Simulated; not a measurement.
# Relaxation around C on the Al site in AlAs

C on the Al site in AlAs, a crystal with space group F4̄3m: neutral, in a supercell of 54 atoms whose total spin moment was set to 1 μB. The atoms were relaxed with r²SCAN.

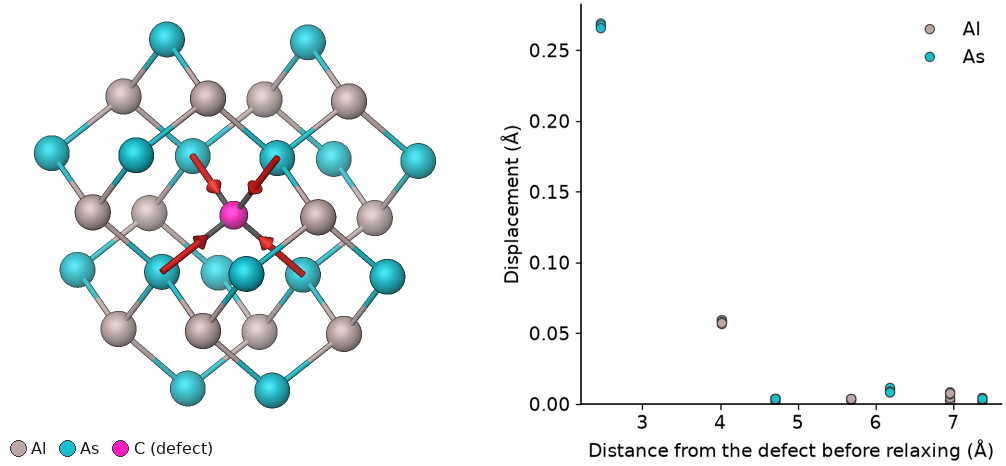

Left: the surroundings of the defect before relaxing, with arrows 6 times as long as the displacements. Right: how far each other atom moves.

The nearest neighbours of the C atom are four As. Their distance from it shrinks from 2.46 to 2.19 Å on average. The largest displacement of another atom is 0.27 Å; beyond 6.0 Å, half the shortest distance between a defect and its periodic image, no atom moves by more than 0.02 Å.

Run time: 20 min on 4 threads of Arm Neoverse V2, shared host (relaxation of atoms, r2SCAN, spin-polarised, Al26As27C, 54 atoms, k-mesh 2×2×2, cutoff 500 eV).
